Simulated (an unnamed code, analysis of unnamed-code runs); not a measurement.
## V_F (0) in a 144-atom cell of ScOF (P2_1/c)

Wanted: the geometry of V_F at charge 0 in ScOF (P2_1/c), and the states that it brings. We take a cell of 144 host atoms with 1 F taken out.

Main program and level: unnamed code; plane-wave PAW DFT, PBEsol; relaxation and single points of a defect supercell.

## 1. Set-up

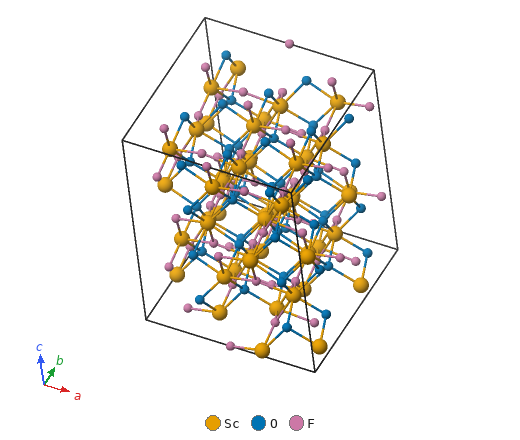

Start, viewed from a free direction; scandium orange, oxygen blue, fluorine pink. Bonds to atoms that aren't drawn are left out. Some periodic images of atoms are drawn too.

The cell holds 143 atoms: 48 Sc, 48 O and 47 F. Cell: a = 11.511 Å, b = 14.536 Å, c = 10.427 Å, α = 82.9°, β = 98.9°, γ = 108.7°. It derives from ScOF (space group P2_1/c). Nearest the centre at fractional (0.423, 0.452, 0.330): Sc8 at 2.12 Å, Sc10 at 2.19 Å, Sc73 at 2.26 Å, O87 at 2.54 Å, F103 at 2.56 Å, F34 at 2.72 Å, F70 at 2.72 Å, F27 at 2.76 Å.

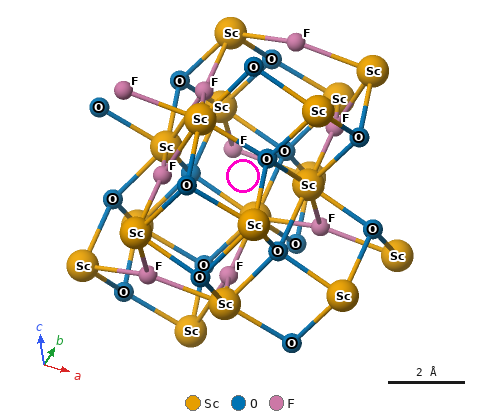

The atoms within 5 Å of the centre. A ring marks the centre wherever it is empty.

The host's dielectric constants go in as inputs: principal values (3.32, 3.97, 4.06) for the electrons alone, principal values (9.11, 14.46, 15.47) with the ions, from a response run on this crystal (DFPT, PBEsol) at that run's own cell.

The cell's shortest repeat is 10.4 Å.

Spin is on, and the cell's moment is fixed at 1 μB.

## 2. Relaxation, PBEsol

Each atom starts 0.08 Å or so off its site in a random direction. Forces are taken at the zone centre alone. The electron count is odd, so at least one spin is unpaired; this run locks the moment at 1 μB.

Contents of q0_M1.relax_smeared/input.yaml:

```yaml
crystal:
  lattice:
    - [10.30752579, 5.12448978, -0.01116174]
    - [-5.15376289, 5.12448978, 0.00558087]
    - [-0.8992495, 0.0, 5.13529377]
  atoms:
    - { symbol: Sc, position: [0.0545831, 0.41743748, 0.28803466] }
    - { symbol: Sc, position: [0.38791643, 0.08410415, 0.28803466] }
    - { symbol: Sc, position: [0.72124977, 0.75077082, 0.28803466] }
    - { symbol: Sc, position: [0.09343062, 0.87858996, 0.21196534] }
    - { symbol: Sc, position: [0.42676395, 0.54525663, 0.21196534] }
    - { symbol: Sc, position: [0.76009729, 0.2119233, 0.21196534] }
    - { symbol: Sc, position: [0.27875023, 0.24922918, 0.71196534] }
    - { symbol: Sc, position: [0.61208357, 0.91589585, 0.71196534] }
    - { symbol: Sc, position: [0.9454169, 0.58256252, 0.71196534] }
    - { symbol: Sc, position: [0.23990271, 0.7880767, 0.78803466] }
    - { symbol: Sc, position: [0.57323605, 0.45474337, 0.78803466] }
    - { symbol: Sc, position: [0.90656938, 0.12141004, 0.78803466] }
    - { symbol: O, position: [0.09663584, 0.6495708, 0.01194354] }
    - { symbol: O, position: [0.42996917, 0.31623747, 0.01194354] }
    - { symbol: O, position: [0.76330251, 0.98290413, 0.01194354] }
    - { symbol: O, position: [0.23416859, 0.01203805, 0.48805646] }
    - { symbol: O, position: [0.56750192, 0.67870472, 0.48805646] }
    - { symbol: O, position: [0.90083525, 0.34537139, 0.48805646] }
    - { symbol: O, position: [0.23669749, 0.01709587, 0.98805646] }
    - { symbol: O, position: [0.57003083, 0.68376253, 0.98805646] }
    - { symbol: O, position: [0.90336416, 0.3504292, 0.98805646] }
    - { symbol: O, position: [0.09916475, 0.65462861, 0.51194354] }
    - { symbol: O, position: [0.43249808, 0.32129528, 0.51194354] }
    - { symbol: O, position: [0.76583141, 0.98796195, 0.51194354] }
    - { symbol: F, position: [0.08999851, 0.23726366, 0.65905992] }
    - { symbol: F, position: [0.42333184, 0.90393033, 0.65905992] }
    - { symbol: F, position: [0.75666518, 0.570597, 0.65905992] }
    - { symbol: F, position: [0.29484294, 0.53241923, 0.84094008] }
    - { symbol: F, position: [0.62817627, 0.1990859, 0.84094008] }
    - { symbol: F, position: [0.9615096, 0.86575257, 0.84094008] }
    - { symbol: F, position: [0.24333482, 0.429403, 0.34094008] }
    - { symbol: F, position: [0.57666816, 0.09606967, 0.34094008] }
    - { symbol: F, position: [0.91000149, 0.76273634, 0.34094008] }
    - { symbol: F, position: [0.0384904, 0.13424743, 0.15905992] }
    - { symbol: F, position: [0.37182373, 0.8009141, 0.15905992] }
    - { symbol: F, position: [0.70515706, 0.46758077, 0.15905992] }
  supercell: [1, 2, 2]
  defects: [{ vacancy: 25 }]
basis:
  ecutwfc: 420
  xc_grid: 2
hamiltonian:
  xc: pbesol
kpoints:
  mp_grid: { grid: [1, 1, 1] }
magnetization:
  spin_polarized: true
  initial_magnetization: 1
  spin_locking: { lock_magnetization: hard }
scf:
  occupations: { method: fermi_dirac, width: 0.01 }
  max_iter: 60
output:
  forces: true
  charged_corrections:
    epsilon: [[3.33, 0.0, -0.09], [0.0, 4.06, 0.0], [-0.09, 0.0, 3.96]]
    static_epsilon: [[9.23, 0.0, -0.78], [0.0, 15.47, 0.0], [-0.78, 0.0, 14.34]]
relax:
  f_tol: 0.01
  max_steps: 80
  random_displacement: { amplitude: 0.08, seed: 8 }
checkpoint:
  write: "../q0_M1.relax_smeared.run"
  compress: false
  write_wavefunctions: true
  write_every: 100000
```

On the command line:

```sh
$ dft run input.yaml --threads 4 --pin off --max-ram 15073MiB --backend cpu --events-out ev --progress --plain --runs-dir out
```

Numbers of over 12 decimals in the logs are rounded to 6 here.

What it wrote:

```text
[... repeated set-up lines and file paths are left out, and long positions are rounded to six places ...]
Engine: dft, aarch64-unknown-linux-gnu
Pseudopotentials: kind: paw
Pseudopotential: Sc, paw, valence charge 11, recommended cutoff 420 eV (normal), Sc.paw
Pseudopotential: O, paw, valence charge 6, recommended cutoff 420 eV (normal), O.paw
Pseudopotential: F, paw, valence charge 7, recommended cutoff 420 eV (normal), F.paw
Functional definition: PBEsol
  exchange = pbesol_x
  correlation = pbesol_c
Crystal: 143 atoms, lattice volume = 1627.194 Å³
Basis set: ecut = 420 eV, 31801 PW (Γ), exchange–correlation on 160×200×144 points (8 copies of the dense FFT grid, shifted against one another)
Bands: 716, of which v1, the nominal top of the filled ones, is band 573 counted from 1 (572 counted from 0)
Symmetry: 1 space group operations
k-points: 1
Non-local potential: Sc, projectors of the file, l = 0: 3, l = 1: 2, l = 2: 3, l = 3: 1
Non-local potential: O, projectors of the file, l = 0: 2, l = 1: 2, l = 2: 1
Non-local potential: F, projectors of the file, l = 0: 2, l = 1: 2, l = 2: 1
PAW form: soft (Blöchl's): semilocal exchange-correlation on the pseudo side does not see the compensation charge
PAW frozen core: Sc, regenerated for the run's functional, and the local potential with it (the file was generated under x = pbe(κ = 0.804, μ = 0.219515), c = pbe(β = 0.066725))
PAW frozen core: O, regenerated for the run's functional, and the local potential with it (the file was generated under x = pbe(κ = 0.804, μ = 0.219515), c = pbe(β = 0.066725))
PAW frozen core: F, regenerated for the run's functional, and the local potential with it (the file was generated under x = pbe(κ = 0.804, μ = 0.219515), c = pbe(β = 0.066725))
PAW one-centre angular grid: Sc, 590 points (default); XC on 64 Gauss nodes
PAW one-centre angular grid: O, 110 points (default); XC on 64 Gauss nodes
PAW one-centre angular grid: F, 110 points (default); XC on 64 Gauss nodes
Initial density: superposition of atomic densities (chi_scale 0.1, normalization cell, long waves kept (reshape's long-wave potential 0.49 eV rms))
Starting moments: Σ|m| = 1 μB on 143 of 143 sites
Initial wavefunctions: pseudopotential atomic-orbital guess
Functional: x = pbesol(κ = 0.804, μ = 0.123457), c = pbesol(β = 0.046)
SCF iter   1: F=—  HF=-166476.996915 eV  |F-HF|=—  |Δ(HF+E_count)|=         —  Δρ=1.93e-1 (↑1.93e-1 ↓1.93e-1)  dr2=4.02e3  dr2_m=7.43e-3  M=1.000 μB ∫|m|=1.007 μB  β_m=0.30  ethr=3.10e-3  ⟨swp⟩=6.0  Hψ=5288  notcnv=0  defer=188
preconditioner: auto → Kerker (q_TF=auto, 2.573 Å⁻¹)  [metal: Δε(μ)=0.008 eV  Ē_g=9.978 eV  σ=0.010 eV  W_gap=0.21  n_scr=466 (ndim 8)  ℏωp=25.4 eV  f_vac=0.000  D(μ)=104.15/eV (n_scr^D=1074)]
spin=Collinear: Kerker preconditioning applied to the charge; magnetization (m = ρ↑ − ρ↓) channel mixes plain (no charge-response kernel on spin).
SCF iter   2: F=—  HF=-166228.563176 eV  |F-HF|=—  |Δ(HF+E_count)|=    2.48e2  Δρ=4.75e-2 (↑4.68e-2 ↓4.75e-2)  dr2=1.84e2  dr2_m=1.61e-2  M=1.000 μB ∫|m|=1.029 μB  β_m=0.29  ethr=3.10e-3  ⟨swp⟩=4.0  Hψ=3725  notcnv=0  defer=228
SCF iter   3: F=—  HF=-166200.392594 eV  |F-HF|=—  |Δ(HF+E_count)|=    2.82e1  Δρ=2.79e-2 (↑2.73e-2 ↓2.79e-2)  dr2=8.47e1  dr2_m=4.08e-2  M=1.000 μB ∫|m|=1.040 μB  β_m=0.54  ethr=3.10e-3  ⟨swp⟩=2.0  Hψ=2727  notcnv=0  defer=259
SCF iter   4: F=—  HF=-166178.434433 eV  |F-HF|=—  |Δ(HF+E_count)|=    2.20e1  Δρ=9.43e-3 (↑9.43e-3 ↓9.33e-3)  dr2=2.14e1  dr2_m=5.57e-3  M=1.000 μB ∫|m|=1.166 μB  β_m=0.59  ethr=3.10e-3  ⟨swp⟩=3.5  Hψ=2837  notcnv=0  defer=266
SCF iter   5: F=—  HF=-166172.741821 eV  |F-HF|=—  |Δ(HF+E_count)|=    5.69e0  Δρ=7.48e-3 (↑7.48e-3 ↓7.39e-3)  dr2=6.26e0  dr2_m=5.57e-3  M=1.000 μB ∫|m|=1.107 μB  β_m=0.73  ethr=1.87e-3  ⟨swp⟩=5.0  Hψ=3074  notcnv=0  defer=272
SCF iter   6: F=—  HF=-166171.751333 eV  |F-HF|=—  |Δ(HF+E_count)|=   9.90e-1  Δρ=4.74e-3 (↑4.63e-3 ↓4.74e-3)  dr2=2.50e0  dr2_m=9.46e-4  M=1.000 μB ∫|m|=1.048 μB  β_m=0.77  ethr=5.46e-4  ⟨swp⟩=3.0  Hψ=1665  notcnv=0  defer=276
SCF iter   7: F=—  HF=-166171.375305 eV  |F-HF|=—  |Δ(HF+E_count)|=   3.76e-1  Δρ=2.78e-3 (↑2.71e-3 ↓2.78e-3)  dr2=1.02e0  dr2_m=2.04e-4  M=1.000 μB ∫|m|=1.037 μB  β_m=0.76  ethr=2.18e-4  ⟨swp⟩=3.5  Hψ=1554  notcnv=0  defer=276
SCF iter   8: F=—  HF=-166171.215767 eV  |F-HF|=—  |Δ(HF+E_count)|=   1.60e-1  Δρ=1.79e-3 (↑1.77e-3 ↓1.79e-3)  dr2=4.38e-1  dr2_m=4.29e-5  M=1.000 μB ∫|m|=1.034 μB  β_m=0.72  ethr=8.91e-5  ⟨swp⟩=3.5  Hψ=1676  notcnv=0  defer=274
SCF iter   9: F=—  HF=-166171.116757 eV  |F-HF|=—  |Δ(HF+E_count)|=   9.90e-2  Δρ=8.81e-4 (↑8.81e-4 ↓8.70e-4)  dr2=1.03e-1  dr2_m=2.15e-5  M=1.000 μB ∫|m|=1.031 μB  β_m=0.74  ethr=3.82e-5  ⟨swp⟩=7.0  Hψ=1747  notcnv=0  defer=274
SCF iter  10: F=—  HF=-166171.084977 eV  |F-HF|=—  |Δ(HF+E_count)|=   3.18e-2  Δρ=2.27e-4 (↑2.21e-4 ↓2.27e-4)  dr2=2.66e-3  dr2_m=6.93e-6  M=1.000 μB ∫|m|=1.030 μB  β_m=0.73  ethr=9.03e-6  ⟨swp⟩=8.0  Hψ=2351  notcnv=0  defer=272
SCF iter  11: F=—  HF=-166171.085726 eV  |F-HF|=—  |Δ(HF+E_count)|=   7.48e-4  Δρ=1.02e-4 (↑1.02e-4 ↓1.02e-4)  dr2=6.05e-4  dr2_m=1.57e-6  M=1.000 μB ∫|m|=1.029 μB  β_m=0.72  ethr=2.33e-7  ⟨swp⟩=2.5  Hψ=2132  notcnv=0  defer=272
SCF iter  12: F=—  HF=-166171.085490 eV  |F-HF|=—  |Δ(HF+E_count)|=   2.35e-4  Δρ=4.03e-5 (↑4.03e-5 ↓3.96e-5)  dr2=9.61e-5  dr2_m=2.99e-7  M=1.000 μB ∫|m|=1.029 μB  β_m=0.76  ethr=5.28e-8  ⟨swp⟩=2.0  Hψ=1964  notcnv=0  defer=272
SCF iter  13: F=—  HF=-166171.085539 eV  |F-HF|=—  |Δ(HF+E_count)|=   4.89e-5  Δρ=1.92e-5 (↑1.88e-5 ↓1.92e-5)  dr2=2.05e-5  dr2_m=4.29e-8  M=1.000 μB ∫|m|=1.029 μB  β_m=0.78  ethr=8.40e-9  ⟨swp⟩=2.5  Hψ=1856  notcnv=0  defer=272
SCF iter  14: F=—  HF=-166171.085551 eV  |F-HF|=—  |Δ(HF+E_count)|=   1.22e-5  Δρ=9.63e-6 (↑9.63e-6 ↓9.54e-6)  dr2=5.44e-6  dr2_m=9.81e-9  M=1.000 μB ∫|m|=1.029 μB  β_m=0.72  ethr=1.79e-9  ⟨swp⟩=2.5  Hψ=1907  notcnv=0  defer=272
SCF iter  15: F=-166171.085552 eV  HF=-166171.085552 eV  |F-HF|=1.50e-7  |Δ(HF+E_count)|=   4.38e-7  Δρ=2.72e-6 (↑2.63e-6 ↓2.72e-6)  dr2=4.74e-7  dr2_m=3.20e-9  M=1.000 μB ∫|m|=1.029 μB  ethr=2.18e-10  ⟨swp⟩=3.5  Hψ=3259  notcnv=0
SCF 1 converged in 15 iterations: F = -166171.085552 eV  dr2 = 4.74e-7
  greatest PAW one-centre occupation: 0.998 electrons in one spin orbital (limit 2), on the Sc atom at site 114 (counted from 0), in its partial waves of l = 0
relax step   1: F+E_penalty+E_count = -166171.08555179 eV  Δ(F+E_penalty+E_count) = +0.000e0 eV  max|allowed force component| = 2.458e0 eV/Å  Δτ_max = 0.0000 Å  (15 SCF iters, dr2 threshold 2.50e-6 eV, accepted)
[... the SCF cycles and remarks between the steps are left out from here to the last step ...]
relax step   2: F+E_penalty+E_count = -166175.51656995 eV  Δ(F+E_penalty+E_count) = -4.431e0 eV  max|allowed force component| = 1.138e0 eV/Å  Δτ_max = 0.1184 Å  (7 SCF iters, dr2 threshold 1.00e-4 eV, accepted)
relax step   3: F+E_penalty+E_count = -166176.62034618 eV  Δ(F+E_penalty+E_count) = -1.104e0 eV  max|allowed force component| = 6.514e-2 eV/Å  Δτ_max = 0.0999 Å  (6 SCF iters, dr2 threshold 8.09e-5 eV, accepted)
relax step   4: F+E_penalty+E_count = -166176.62803095 eV  Δ(F+E_penalty+E_count) = -7.685e-3 eV  max|allowed force component| = 2.054e-2 eV/Å  Δτ_max = 0.0149 Å  (7 SCF iters, dr2 threshold 2.65e-7 eV, accepted)
SCF iter   1: F=—  HF=-166176.628910 eV  |F-HF|=—  |Δ(HF+E_count)|=         —  Δρ=1.12e-4 (↑1.12e-4 ↓1.09e-4)  dr2=3.96e-4  dr2_m=8.61e-7  M=1.000 μB ∫|m|=1.032 μB  β_m=0.30  ethr=3.73e-7  ⟨swp⟩=5.5  Hψ=3115  notcnv=0  defer=264
SCF iter   2: F=—  HF=-166176.628830 eV  |F-HF|=—  |Δ(HF+E_count)|=   7.99e-5  Δρ=7.44e-5 (↑7.44e-5 ↓7.28e-5)  dr2=1.74e-4  dr2_m=4.45e-7  M=1.000 μB ∫|m|=1.032 μB  β_m=0.58  ethr=3.46e-8  ⟨swp⟩=1.0  Hψ=1648  notcnv=0  defer=264
SCF iter   3: F=—  HF=-166176.628758 eV  |F-HF|=—  |Δ(HF+E_count)|=   7.16e-5  Δρ=1.29e-5 (↑1.29e-5 ↓1.28e-5)  dr2=6.52e-6  dr2_m=1.33e-8  M=1.000 μB ∫|m|=1.032 μB  β_m=0.57  ethr=1.52e-8  ⟨swp⟩=2.0  Hψ=1930  notcnv=0  defer=264
SCF iter   4: F=—  HF=-166176.628315 eV  |F-HF|=—  |Δ(HF+E_count)|=   4.43e-4  Δρ=5.15e-6 (↑5.15e-6 ↓5.10e-6)  dr2=9.47e-7  dr2_m=2.37e-9  M=1.000 μB ∫|m|=1.032 μB  β_m=0.68  ethr=5.69e-10  ⟨swp⟩=3.0  Hψ=1837  notcnv=0  defer=264
SCF iter   5: F=-166176.628315 eV  HF=-166176.628315 eV  |F-HF|=9.66e-9  |Δ(HF+E_count)|=   3.78e-8  Δρ=1.37e-6 (↑1.37e-6 ↓1.36e-6)  dr2=9.66e-8  dr2_m=1.13e-10  M=1.000 μB ∫|m|=1.032 μB  ethr=8.73e-12  ⟨swp⟩=3.0  Hψ=4306  notcnv=0
SCF 5 converged in 5 iterations: F = -166176.628315 eV  dr2 = 9.66e-8
relax step   5: F+E_penalty+E_count = -166176.62831530 eV  Δ(F+E_penalty+E_count) = -2.843e-4 eV  max|allowed force component| = 6.025e-3 eV/Å  Δτ_max = 0.0051 Å  (5 SCF iters, accepted)
NSCF: frozen V_eff on 1 k-points
the band table was solved once a step of the walk had ended and its energy, with any forces and stress, was formed, with the checks that follow a solve (5332 applications of the Hamiltonian). They found nothing against the state; [...]
SCF converged after 5 iterations
Magnetization: 1.0000 μB (573.0000 up, 572.0000 down)
Absolute magnetization: 1.0338 μB (∫|ρ↑−ρ↓|, with the PAW one-centre terms)
Spin contamination: 0.0012 ħ² per cell (⟨S²⟩ above its minimum at these occupations)
Per-site moments (μB) at R_I (Å): [(3.607184378644286e-5, 0.850440), (3.3197495163905243e-6, 0.849788), (0.000854344, 0.849864), [... 140 left out ...]
Free energy (F): -166176.628315 eV
Harris-Foulkes:  -166176.628315 eV  (|F-HF|=9.66e-9)
Internal energy: -166176.628315 eV  (E = F + TS)
E sigma→0 (E₀):  -166176.628315 eV
Fermi energy:    11.405479 (↑ 11.424974, ↓ 9.629592) eV
--- Per-component energies (eV) ---
  E_band       = -8500.855005
  E_kinetic    = 30800.277986
  E_local      = -78633.556401  (includes V_loc(G=0)·N_el)
  E_nonlocal   = 9589.818229
  E_hartree    = 27798.767360
  E_xc         = -12274.896675
  E_vxc        = -15587.940409  (∫ρ·V_xc dr)
  E_paw        = -61089.626646  (= ΣΔE_a)
  E_vpaw       = -10267.202008  (= ΣTr[D̂ρ^β])
  E_aug_tail   = 0.215530  (compensation charges beyond the density's cutoff)
  E_ewald      = -82377.509525
  E_core_change = 9.881825  (= ΣΔE_core)
  E_smearing   = -0.000000  (= −TS)
  E_closure    = 0.000000  (closes the sum)
  Σ components = -166176.628315   (vs F -166176.628315, Δ=0.00e0)
--- Forces (eV/Å), atoms counted from 1 ---
  atom   1  Sc    -0.00154674     0.00523244     0.00031921
  atom   2  Sc     0.00141759    -0.00019530     0.00002677
  [... 5 atoms left out ...]
  atom   8  Sc    -0.00316562     0.00192748    -0.00115047
  [... 1 atom left out ...]
  atom  10  Sc     0.00058007     0.00504051    -0.00177984
  [... 9 atoms left out ...]
  atom  20  O      0.00145037    -0.00383154     0.00271316
  [... 6 atoms left out ...]
  atom  27  F      0.00244619    -0.00305997     0.00000029
  [... 6 atoms left out ...]
  atom  34  F      0.00162780    -0.00211064    -0.00041891
  [... 35 atoms left out ...]
  atom  70  F      0.00236710    -0.00269405     0.00093894
  [... 2 atoms left out ...]
  atom  73  Sc     0.00000098     0.00095747    -0.00001580
  [... 13 atoms left out ...]
  atom  87  O     -0.00107680    -0.00165858     0.00047731
  [... 12 atoms left out ...]
  atom 100  F      0.00100634     0.00103013     0.00124376
  [... 2 atoms left out ...]
  atom 103  F      0.00217908    -0.00023387     0.00007756
  [... 40 atoms left out ...]
  max |Σ_I F_I| component: 5.86e-5 eV/Å
--- Band table (eV) ---
  k-point 0 ↑: bands = ["-39.5692", "-39.5627", "-39.5570", "-39.5557", [... 708 left out ...] "14.0062", "14.0230", "14.0420", "14.0705"]
  k-point 0 ↓: bands = ["-39.5685", "-39.5604", "-39.5562", "-39.5544", [... 708 left out ...] "14.0221", "14.0330", "14.0450", "14.0794"]
--- Relaxed structure (5 steps of the walk, 5 accepted, 0 SCFs on fresh bases) ---
  F+E_penalty+E_count = -166176.62831530 eV   max|allowed force component| = 6.025e-3 eV/Å
  atoms:
    - { symbol: Sc, position: [0.053612, 0.208825, 0.145007] }
    - { symbol: Sc, position: [0.387260, 0.042455, 0.144410] }
    [... 5 atoms left out ...]
    - { symbol: Sc, position: [0.612951, 0.458852, 0.356177] }
    [... 1 atom left out ...]
    - { symbol: Sc, position: [0.237169, 0.393097, 0.396172] }
    [... 9 atoms left out ...]
    - { symbol: O, position: [0.568570, 0.342879, 0.494048] }
    [... 6 atoms left out ...]
    - { symbol: F, position: [0.295910, 0.267792, 0.418895] }
    [... 6 atoms left out ...]
    - { symbol: F, position: [0.371243, 0.400988, 0.081546] }
    [... 35 atoms left out ...]
    - { symbol: F, position: [0.372412, 0.401619, 0.577623] }
    [... 2 atoms left out ...]
    - { symbol: Sc, position: [0.388972, 0.543120, 0.142300] }
    [... 13 atoms left out ...]
    - { symbol: O, position: [0.239679, 0.503018, 0.246566] }
    [... 12 atoms left out ...]
    - { symbol: F, position: [0.625501, 0.598539, 0.421825] }
    [... 2 atoms left out ...]
    - { symbol: F, position: [0.575393, 0.546657, 0.174062] }
    [... 40 atoms left out ...]
```

Elapsed: 7.8 min, on 4 threads of Arm Neoverse V1, shared host; peak memory 6.5 GiB.

Step by step:

```csv
step,energy less that of the first step (eV),largest force component (eV/Å)
1,0.0000,2.4585
2,-4.4310,1.1378
3,-5.5348,0.0651
4,-5.5425,0.0205
5,-5.5428,0.0060
```

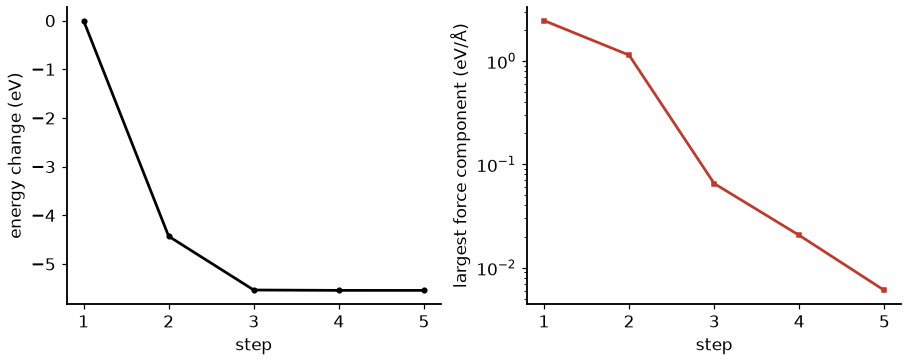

Energy and largest force along the relaxation.

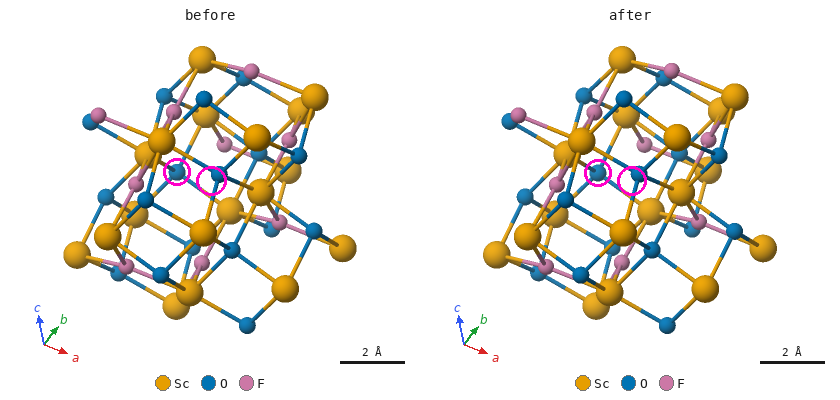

Before and after: the atoms that start within 5 Å of the centre. O87, which moves most, is ringed if it is among them. A ring with no atom in it marks the empty centre.

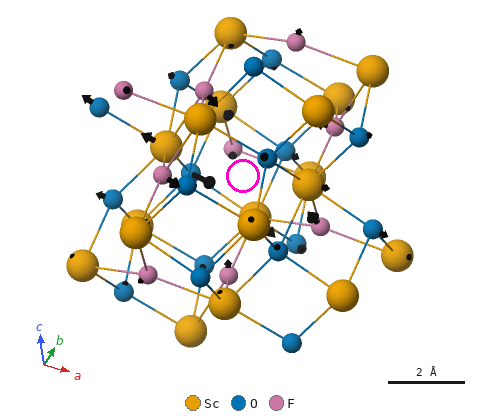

Displacements in the relaxation from the typed sites near the centre, exaggerated, the mean shift taken out; the longest in the cell stands for 0.09 Å. A ring marks the centre wherever it is empty.

The atoms that moved most (Å, from the sites as typed, ahead of the random displacement, the mean shift of all atoms taken out):

```csv
atom,dx,dy,dz,length
O87,0.093,-0.002,0.021,0.095
F103,0.004,-0.020,0.032,0.038
Sc10,-0.013,-0.024,0.017,0.032
F27,0.007,0.022,-0.021,0.031
Sc73,0.012,0.017,-0.023,0.031
F70,0.007,0.015,-0.025,0.030
Sc78,0.028,-0.002,-0.001,0.028
F100,-0.010,-0.024,0.009,0.027
```

The largest force component ends at 0.0060 eV/Å, within the tolerance of 0.01 eV/Å. The energy fell by 5.54 eV, counted from the randomly displaced start.

Neighbours of the ideal centre at the end:

```csv
atom,distance (Å)
Sc8,2.128
Sc10,2.224
Sc73,2.277
O87,2.460
F103,2.524
F34,2.702
F70,2.702
F27,2.734
F100,2.740
```

(Continued in part 2 of 2.)

[Logs are printed without paths, hosts, clocks, repeated set-up lines and the standing remarks that a program may print on its own settings, such as how far it seeks lower states.]

[Hosts, paths, dates, database ids (printed as entryN), source tags and the programs' standing remarks are cut or masked in the printed files.]

[A defect's name tells the site on which it was built; relaxed atoms can leave that site.]

[For some hosts the program warned that the k-mesh of the response run may be too coarse for force constants and the static dielectric constant; such warnings are not shown here.]
